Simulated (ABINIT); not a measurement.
# AgBr (Fm-3m): G0W0 in ABINIT against the plane-wave cutoff, part 2 of 2

How does the gap of AgBr (Fm-3m) converge in the plane-wave cutoff?

ABINIT 10.8.3; PBE and many-body steps on it, plane waves. Known limits of the many-body steps: not at the basis limit; d shell near the gap, gap tends to lie low; no spin-orbit coupling; coarse k mesh.

So far. Step 5 (Empty states on the mesh, 4×4×4 mesh, 97 bands): On this mesh the gap is 0.672 eV. Step 6 (Screening, 4×4×4 mesh, 89 bands, screening to 163.3 eV): Local fields lower ε∞ by 7 %. On a Γ-centred mesh this coarse the value itself is usually too large, while a short band sum pulls it down.

The database entry behind the starting cell differs from later determinations by our own check (about 0.6 % short of the room-temperature cell), so it need not match the best structure at ambient conditions.

## (8) Screening, 4×4×4 mesh, 89 bands, screening to 163.3 eV

This step: RPA screening on PBE, plane waves, norm-conserving pseudopotentials.

run.abi

```
acell 3*1.0 Angstrom
rprim 
  -0.000000000000 2.870150000000 2.870150000000
  2.870150000000 0.000000000000 2.870150000000
  2.870150000000 2.870150000000 0.000000000000
ntypat 2
znucl 47 35
natom 2
typat 1 2
xred 
  0.000000000000 0.000000000000 0.000000000000
  0.500000000000 0.500000000000 0.500000000000
pp_dirpath "pseudos"
pseudos "Ag.upf, Br.upf"
ecut 30
ngkpt 4 4 4
nshiftk 1
shiftk 0 0 0
kptopt 1
chksymbreak 0
istwfk *1
occopt 1
irdwfk 1
optdriver 3
nband 89
ecuteps 6
inclvkb 2
awtr 1
symchi 1
indata_prefix "in"
outdata_prefix "out"
tmpdata_prefix "tmp"
```

Started as:

```sh
$ OMP_NUM_THREADS=1 mpirun -n 8 abinit run.abi > log
```

Numbers of over 12 decimals in the logs are rounded to 6 here.

The program printed:

```text
.Version 10.8.3 of ABINIT. v10.8.2 released Aug 2026.

 Symmetries : space group Fm -3 m (#225); Bravais cF (face-center cubic)
[... echo of the input left out ...]
== DATASET  1 ==================================================================
-   mpi_nproc: 8, omp_nthreads: 1 (-1 if OMP is not activated)

--- !DatasetInfo
iteration_state: {dtset: 1, }
dimensions: {natom: 2, nkpt: 8, mband: 89, nsppol: 1, nspinor: 1, nspden: 1, mpw: 2525, }
cutoff_energies: {ecut:  30.0, pawecutdg:  -1.0, }
electrons: {nelect:   2.60000000E+01, charge:   0.00000000E+00, occopt:   1.00000000E+00, tsmear:   1.00000000E-02, }

 SCREENING: Calculation of the susceptibility and dielectric matrices

 Based on a program developped by R.W. Godby, V. Olevano, G. Onida, and L. Reining.
 Incorporated in ABINIT by V. Olevano, G.-M. Rignanese, and M. Torrent.
.Using double precision arithmetic ; gwpc =  8

[... cell and pseudopotentials left out ...]
--------------------------------------------------------------------------------

 ==== K-mesh for the wavefunctions ====
 Number of points in the irreducible wedge :     8
[... list of points left out ...]
 Together with 48 symmetry operations and time-reversal symmetry
 yields    64 points in the full Brillouin Zone.

 ==== Q-mesh for the screening function ====
 Number of points in the irreducible wedge :     8
[... list of points left out ...]
 Together with 48 symmetry operations and time-reversal symmetry
 yields    64 points in the full Brillouin Zone.

 setmesh: FFT mesh size selected  =    27x   27x   27
          total number of points  =        19683

 vcoul_init : cutoff-mode = AUXILIARY_FUNCTION
 q-points for optical limit:   1
     1)      0.000010    0.000020    0.000030

- screening: taking advantage of time-reversal symmetry
- Maximum band index for partially occupied states nbvw = 13
- Remaining bands to be divided among processors   nbcw = 76
- Number of bands treated by each node ~9

 Number of electrons calculated from density =   26.0000; Expected =   26.0000
 average of density, n =  0.081477
 r_s =    1.4310
 omega_plasma =   27.5342 [eV]

 calculating chi0 at frequencies [eV] :
  1    0.000000E+00    0.000000E+00
  2    0.000000E+00    2.753418E+01

--------------------------------------------------------------------------------
  q-point number  1        q = ( 0.000000, 0.000000, 0.000000) [r.l.u.]
--------------------------------------------------------------------------------
[... chi0 elements left out ...]
 For q-point:  0.000010 0.000020 0.000030
  dielectric constant =   6.8108
  dielectric constant without local fields =   7.3560

  Average fulfillment of the sum rule on Im[epsilon] for q-point    1 :     61.87  [%]
[... wings left out ...]
  q-point number  2        q = ( 0.250000, 0.000000, 0.000000) [r.l.u.]
--------------------------------------------------------------------------------
[... chi0 elements left out ...]
  Average fulfillment of the sum rule on Im[epsilon] for q-point    2 :     76.45  [%]

 [... 6 further q-points ...]
```

Run time: 12 s. Hardware: 8 MPI ranks of AMD EPYC 7R43, shared host; peak memory 1.2 GiB.

This step gave:

| Item | Value |
| --- | --- |
| ε∞ with local fields, on this mesh, along the program's q direction | 6.811 |
| the same without local fields | 7.356 |
| plasma frequency | 27.53 eV |
| plane waves in the screening matrix | 229 |

## (9) 30 Ha

The self-energy is evaluated for the states that the input lists, and the levels follow from it, in one-shot runs by the linearised quasiparticle equation.

This step: G0W0 on PBE, plane waves, norm-conserving pseudopotentials.

run.abi, as its differences from that of step 8:

```diff
@@ -23,8 +23,17 @@
 irdwfk 1
-optdriver 3
+optdriver 4
 nband 89
+gwcalctyp 0
+ecutsigx 30
+symsigma 1
+nkptgw 2
+kptgw 
+  0.5000000000 0.0000000000 0.0000000000
+  0.0000000000 0.0000000000 0.0000000000
+bdgw 
+  12 15
+  11 17
 ecuteps 6
-inclvkb 2
-awtr 1
-symchi 1
+irdscr 1
+ppmodel 1
 indata_prefix "in"
```

The program printed:

```text
.Version 10.8.3 of ABINIT. v10.8.2 released Aug 2026.

 Symmetries : space group Fm -3 m (#225); Bravais cF (face-center cubic)
[... echo of the input left out ...]
== DATASET  1 ==================================================================
-   mpi_nproc: 8, omp_nthreads: 1 (-1 if OMP is not activated)

--- !DatasetInfo
iteration_state: {dtset: 1, }
dimensions: {natom: 2, nkpt: 8, mband: 89, nsppol: 1, nspinor: 1, nspden: 1, mpw: 2525, }
cutoff_energies: {ecut:  30.0, pawecutdg:  -1.0, }
electrons: {nelect:   2.60000000E+01, charge:   0.00000000E+00, occopt:   1.00000000E+00, tsmear:   1.00000000E-02, }

 SIGMA: Calculation of the GW corrections

 Based on a program developped by R.W. Godby, V. Olevano, G. Onida, and L. Reining.
 Incorporated in ABINIT by V. Olevano, G.-M. Rignanese, and M. Torrent.
.Using double precision arithmetic ; gwpc =  8

[... cell and pseudopotentials left out ...]
--------------------------------------------------------------------------------

 ==== K-mesh for the wavefunctions ====
 Number of points in the irreducible wedge :     8
[... list of points left out ...]
 Together with 48 symmetry operations and time-reversal symmetry
 yields    64 points in the full Brillouin Zone.

 ==== Q-mesh for screening function ====
 Number of points in the irreducible wedge :     8
[... list of points left out ...]
 Together with 48 symmetry operations and time-reversal symmetry
 yields    64 points in the full Brillouin Zone.

 vcoul_init : cutoff-mode = AUXILIARY_FUNCTION
 q-points for optical limit:   1
     1)      0.000010    0.000020    0.000030
 setmesh: FFT mesh size selected  =    40x   40x   40
          total number of points  =        64000

 Number of electrons calculated from density =   26.0000; Expected =   26.0000
[...]
number of omega for Sigma on real axis              0
 max omega for Sigma on real axis  [eV]           0.00
 zcut for avoiding poles [eV]                     0.10

 EPSILON^-1 parameters (SCR file):
 dimension of the eps^-1 matrix on file            229
 dimension of the eps^-1 matrix used               229
 number of plane-waves for wavefunctions          2445
 number of bands                                    89
 number of q-points in IBZ                           8
 number of frequencies                               2
 number of real frequencies                          1
 number of imag frequencies                          1

 matrix elements of self-energy operator (all in [eV])

 Perturbative Calculation

--- !SelfEnergy_ee
iteration_state: {dtset: 1, }
kpoint     : [   0.500,    0.000,    0.000, ]
spin       : 1
KS_gap     :    3.739
QP_gap     :    4.449
Delta_QP_KS:    0.711
data: !SigmaeeData |
     Band     E0 <VxcDFT>   SigX SigC(E0)      Z dSigC/dE  Sig(E)    E-E0       E
       12   4.902 -19.818 -24.040   3.550   0.799  -0.252 -20.354  -0.536   4.366
       13   4.902 -19.818 -24.040   3.550   0.799  -0.252 -20.354  -0.536   4.366
       14   8.640  -8.808  -4.760  -3.838   0.833  -0.201  -8.634   0.174   8.815
[...]
--- !SelfEnergy_ee
iteration_state: {dtset: 1, }
kpoint     : [   0.000,    0.000,    0.000, ]
spin       : 1
KS_gap     :    2.609
QP_gap     :    3.721
Delta_QP_KS:    1.111
data: !SigmaeeData |
     Band     E0 <VxcDFT>   SigX SigC(E0)      Z dSigC/dE  Sig(E)    E-E0       E
[...]
16  14.834 -11.432  -6.548  -4.233   0.817  -0.224 -10.901   0.532  15.365
       17  14.834 -11.432  -6.548  -4.233   0.817  -0.224 -10.901   0.532  15.365

== END DATASET(S) ==============================================================
================================================================================

 -outvars: echo values of variables after computation  --------
           etotal      0.0000000000E+00
            nband          89
             nkpt           8
          spgroup         225
 [... the other variables as echoed above ...]

 Calculation completed.
```

The job ended after 7.1 s (8 MPI ranks; peak memory 1.2 GiB; 54 s of CPU time).

Numbers from this step:

```
G0W0 gap on the points computed              : 1.571 eV
starting gap on the mesh                     : 0.6787 eV
k of the valence top                         : 0.5, 0, 0
k of the conduction bottom                   : 0, 0, 0
Z at the valence top                         : 0.799
Z at the conduction bottom                   : 0.827
least direct G0W0 gap on the computed points : 3.72 eV
```

The gap on the mesh goes from 0.68 eV to 1.57 eV, a correction of +0.89 eV.

## (10) Screening, 4×4×4 mesh, 89 bands, screening to 163.3 eV

This step: RPA screening on PBE, plane waves, norm-conserving pseudopotentials.

run.abi, as its differences from that of step 9:

```diff
@@ -14,3 +14,3 @@
 pseudos "Ag.upf, Br.upf"
-ecut 30
+ecut 37
 ngkpt 4 4 4
@@ -23,17 +23,8 @@
 irdwfk 1
-optdriver 4
+optdriver 3
 nband 89
-gwcalctyp 0
-ecutsigx 30
-symsigma 1
-nkptgw 2
-kptgw 
-  0.5000000000 0.0000000000 0.0000000000
-  0.0000000000 0.0000000000 0.0000000000
-bdgw 
-  12 15
-  11 17
 ecuteps 6
-irdscr 1
-ppmodel 1
+inclvkb 2
+awtr 1
+symchi 1
 indata_prefix "in"
```

The program printed:

```text
.Version 10.8.3 of ABINIT. v10.8.2 released Aug 2026.

 Symmetries : space group Fm -3 m (#225); Bravais cF (face-center cubic)
[... echo of the input left out ...]
== DATASET  1 ==================================================================
-   mpi_nproc: 8, omp_nthreads: 1 (-1 if OMP is not activated)

--- !DatasetInfo
iteration_state: {dtset: 1, }
dimensions: {natom: 2, nkpt: 8, mband: 89, nsppol: 1, nspinor: 1, nspden: 1, mpw: 3479, }
cutoff_energies: {ecut:  37.0, pawecutdg:  -1.0, }
[...]
--------------------------------------------------------------------------------
[... chi0 elements left out ...]
 For q-point:  0.000010 0.000020 0.000030
  dielectric constant =   6.8178
  dielectric constant without local fields =   7.3628

  Average fulfillment of the sum rule on Im[epsilon] for q-point    1 :     61.86  [%]
[... wings left out ...]
  q-point number  2        q = ( 0.250000, 0.000000, 0.000000) [r.l.u.]
--------------------------------------------------------------------------------
[... chi0 elements left out ...]
  Average fulfillment of the sum rule on Im[epsilon] for q-point    2 :     76.42  [%]

 [... 6 further q-points ...]
```

Elapsed: 18 s, on 8 MPI ranks; peak memory 1.4 GiB; 2.4 min of CPU time.

This step gave:

* ε∞ with local fields, on this mesh, along the program's q direction: 6.818
* the same without local fields: 7.363
* plasma frequency: 27.53 eV
* plane waves in the screening matrix: 229

## (11) 37 Ha

This step: G0W0 on PBE, plane waves, norm-conserving pseudopotentials.

run.abi, as its differences from that of step 10:

```diff
@@ -23,8 +23,17 @@
 irdwfk 1
-optdriver 3
+optdriver 4
 nband 89
+gwcalctyp 0
+ecutsigx 37
+symsigma 1
+nkptgw 2
+kptgw 
+  0.5000000000 0.0000000000 0.0000000000
+  0.0000000000 0.0000000000 0.0000000000
+bdgw 
+  12 15
+  11 17
 ecuteps 6
-inclvkb 2
-awtr 1
-symchi 1
+irdscr 1
+ppmodel 1
 indata_prefix "in"
```

The program printed:

```text
.Version 10.8.3 of ABINIT. v10.8.2 released Aug 2026.

 Symmetries : space group Fm -3 m (#225); Bravais cF (face-center cubic)
[... echo of the input left out ...]
== DATASET  1 ==================================================================
-   mpi_nproc: 8, omp_nthreads: 1 (-1 if OMP is not activated)

--- !DatasetInfo
iteration_state: {dtset: 1, }
dimensions: {natom: 2, nkpt: 8, mband: 89, nsppol: 1, nspinor: 1, nspden: 1, mpw: 3479, }
cutoff_energies: {ecut:  37.0, pawecutdg:  -1.0, }
[...]
Band     E0 <VxcDFT>   SigX SigC(E0)      Z dSigC/dE  Sig(E)    E-E0       E
[...]
16  14.829 -11.431  -6.553  -4.234   0.817  -0.224 -10.905   0.525  15.354
       17  14.829 -11.431  -6.553  -4.234   0.817  -0.224 -10.905   0.525  15.354

== END DATASET(S) ==============================================================
================================================================================

 -outvars: echo values of variables after computation  --------
           etotal      0.0000000000E+00
            nband          89
             nkpt           8
          spgroup         225
 [... the other variables as echoed above ...]

 Calculation completed.
```

Wall time 6.8 s (8 MPI ranks); peak memory 1.5 GiB; 52 s of CPU time.

Numbers from this step:

```
G0W0 gap on the points computed              : 1.581 eV
starting gap on the mesh                     : 0.6721 eV
k of the valence top                         : 0.5, 0, 0
k of the conduction bottom                   : 0, 0, 0
least direct G0W0 gap on the computed points : 3.717 eV
```

Against the run before, the gap moves by +0.010 eV.

## (12) Screening, 4×4×4 mesh, 89 bands, screening to 163.3 eV

This step: RPA screening on PBE, plane waves, norm-conserving pseudopotentials.

run.abi, as its differences from that of step 11:

```diff
@@ -14,3 +14,3 @@
 pseudos "Ag.upf, Br.upf"
-ecut 37
+ecut 46
 ngkpt 4 4 4
@@ -23,17 +23,8 @@
 irdwfk 1
-optdriver 4
+optdriver 3
 nband 89
-gwcalctyp 0
-ecutsigx 37
-symsigma 1
-nkptgw 2
-kptgw 
-  0.5000000000 0.0000000000 0.0000000000
-  0.0000000000 0.0000000000 0.0000000000
-bdgw 
-  12 15
-  11 17
 ecuteps 6
-irdscr 1
-ppmodel 1
+inclvkb 2
+awtr 1
+symchi 1
 indata_prefix "in"
```

The program printed:

```text
.Version 10.8.3 of ABINIT. v10.8.2 released Aug 2026.

 Symmetries : space group Fm -3 m (#225); Bravais cF (face-center cubic)
[... echo of the input left out ...]
== DATASET  1 ==================================================================
-   mpi_nproc: 8, omp_nthreads: 1 (-1 if OMP is not activated)

--- !DatasetInfo
iteration_state: {dtset: 1, }
dimensions: {natom: 2, nkpt: 8, mband: 89, nsppol: 1, nspinor: 1, nspden: 1, mpw: 4800, }
cutoff_energies: {ecut:  46.0, pawecutdg:  -1.0, }
[...]
--------------------------------------------------------------------------------
[... chi0 elements left out ...]
 For q-point:  0.000010 0.000020 0.000030
  dielectric constant =   6.8181
  dielectric constant without local fields =   7.3631

  Average fulfillment of the sum rule on Im[epsilon] for q-point    1 :     61.86  [%]
[... wings left out ...]
  q-point number  2        q = ( 0.250000, 0.000000, 0.000000) [r.l.u.]
--------------------------------------------------------------------------------
[... chi0 elements left out ...]
  Average fulfillment of the sum rule on Im[epsilon] for q-point    2 :     76.42  [%]

 [... 6 further q-points ...]
```

It took 17 s on 8 MPI ranks; peak memory 1.7 GiB.

Numbers from this step:

| Property | Result |
| --- | --- |
| ε∞ with local fields, on this mesh, along the program's q direction | 6.818 |
| the same without local fields | 7.363 |
| plasma frequency | 27.53 eV |
| plane waves in the screening matrix | 229 |

## (13) 46 Ha

This step: G0W0 on PBE, plane waves, norm-conserving pseudopotentials.

run.abi, as its differences from that of step 12:

```diff
@@ -23,8 +23,17 @@
 irdwfk 1
-optdriver 3
+optdriver 4
 nband 89
+gwcalctyp 0
+ecutsigx 46
+symsigma 1
+nkptgw 2
+kptgw 
+  0.5000000000 0.0000000000 0.0000000000
+  0.0000000000 0.0000000000 0.0000000000
+bdgw 
+  12 15
+  11 17
 ecuteps 6
-inclvkb 2
-awtr 1
-symchi 1
+irdscr 1
+ppmodel 1
 indata_prefix "in"
```

The program printed:

```text
.Version 10.8.3 of ABINIT. v10.8.2 released Aug 2026.

 Symmetries : space group Fm -3 m (#225); Bravais cF (face-center cubic)
[... echo of the input left out ...]
== DATASET  1 ==================================================================
-   mpi_nproc: 8, omp_nthreads: 1 (-1 if OMP is not activated)

--- !DatasetInfo
iteration_state: {dtset: 1, }
dimensions: {natom: 2, nkpt: 8, mband: 89, nsppol: 1, nspinor: 1, nspden: 1, mpw: 4800, }
cutoff_energies: {ecut:  46.0, pawecutdg:  -1.0, }
[...]
Band     E0 <VxcDFT>   SigX SigC(E0)      Z dSigC/dE  Sig(E)    E-E0       E
[...]
16  14.828 -11.431  -6.555  -4.234   0.817  -0.224 -10.907   0.524  15.352
       17  14.828 -11.431  -6.555  -4.234   0.817  -0.224 -10.907   0.524  15.352

== END DATASET(S) ==============================================================
================================================================================

 -outvars: echo values of variables after computation  --------
           etotal      0.0000000000E+00
            nband          89
             nkpt           8
          spgroup         225
 [... the other variables as echoed above ...]

 Calculation completed.
```

Elapsed: 8.7 s, on 8 MPI ranks; peak memory 1.7 GiB; 67 s of CPU time.

Numbers from this step:

| Property | Result |
| --- | --- |
| G0W0 gap on the points computed | 1.584 eV |
| starting gap on the mesh | 0.6718 eV |
| k of the valence top | 0.5, 0, 0 |
| k of the conduction bottom | 0, 0, 0 |
| least direct G0W0 gap on the computed points | 3.716 eV |

Against the run before, the gap moves by +0.003 eV.

## (14) The runs together

Times are wall times on 8 MPI ranks of AMD EPYC 7R43, shared host, good to a factor of about two. A run's time includes the screening step that it read.

| run | mesh | bands | screening cutoff (eV) | DFT gap (eV) | gap on the mesh (eV) | direct (eV) | ε∞ used | time |
| --- | --- | --- | --- | --- | --- | --- | --- | --- |
| 22 Ha | 4×4×4 | 89 | 163.3 | 0.668 | 1.495 | 3.720 | 6.85 | 15 s |
| 30 Ha | 4×4×4 | 89 | 163.3 | 0.679 | 1.571 | 3.720 | 6.81 | 19 s |
| 37 Ha | 4×4×4 | 89 | 163.3 | 0.672 | 1.581 | 3.717 | 6.82 | 25 s |
| 46 Ha | 4×4×4 | 89 | 163.3 | 0.672 | 1.584 | 3.716 | 6.82 | 26 s |

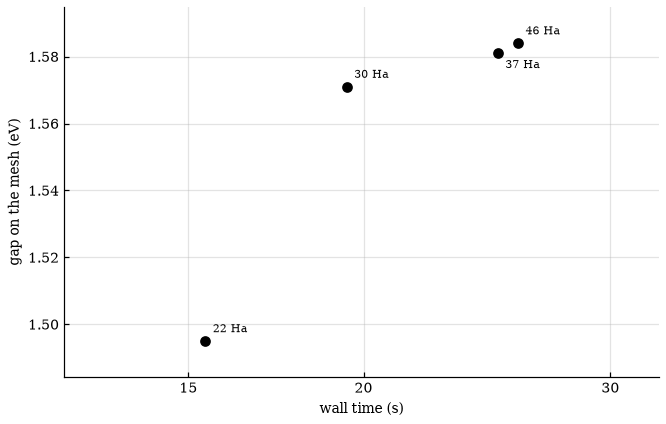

Result against wall time.

## (15) Summary of results

| Quantity | Value |
| --- | --- |
| 22 Ha | 1.495 eV |
| 30 Ha | 1.571 eV |
| 37 Ha | 1.581 eV |
| 46 Ha | 1.584 eV |
| known limits | not at the basis limit; d shell near the gap, gap tends to lie low; no spin-orbit coupling; coarse k mesh |

**Reading.** The setting moved: plane-wave cutoff. From 22 Ha to 46 Ha the gap moves by +0.09 eV. It holds to 0.03 eV from 30 Ha on. Bands and screening cutoff are coupled, so a series along one setting does not show full convergence. Bands and cutoff are finite, so the gap is not at the basis limit. The miss can reach some tenths of an eV and take either sign; the mesh is an error of its own. In the G0W0 runs levels were corrected at 2 k points alone, so a gap called «on the mesh» is the least over those, and an edge elsewhere would be missed. The 4×4×4 mesh is coarse for this cell, which bears on the long-range parts of exchange and screening. A d shell, filled or nearly so, lies near the gap. One-shot GW converges very slowly in bands there, not always from below, and on a semilocal start the gap tends to come out low; starts rich in exact exchange can overshoot instead. The many-body steps are scalar-relativistic: spin-orbit coupling is not in them.

[Paths, hosts, dates, memory and timing lines, banners, echoed tables and standing remarks are left out of the program output.]

[Logs are printed without paths, hosts, clocks, repeated set-up lines and the standing remarks that a program may print on its own settings, such as how far it seeks lower states.]

[Runs of the session that timed out or met a known fault of the program may be left out.]

[Hosts, paths, dates, database ids (printed as entryN), source tags and the programs' standing remarks are cut or masked in the printed files.]

[G0W0 gaps are taken among the corrected bands and points alone; a level outside them can change the order at an edge.]

[Where the unnamed code stands beside ABINIT at settings called matched, ABINIT's density can come from a denser mesh and the files from another edition; pairs whose starting gaps differed by over 0.03 eV were left out, so agreement reads better than it is.]
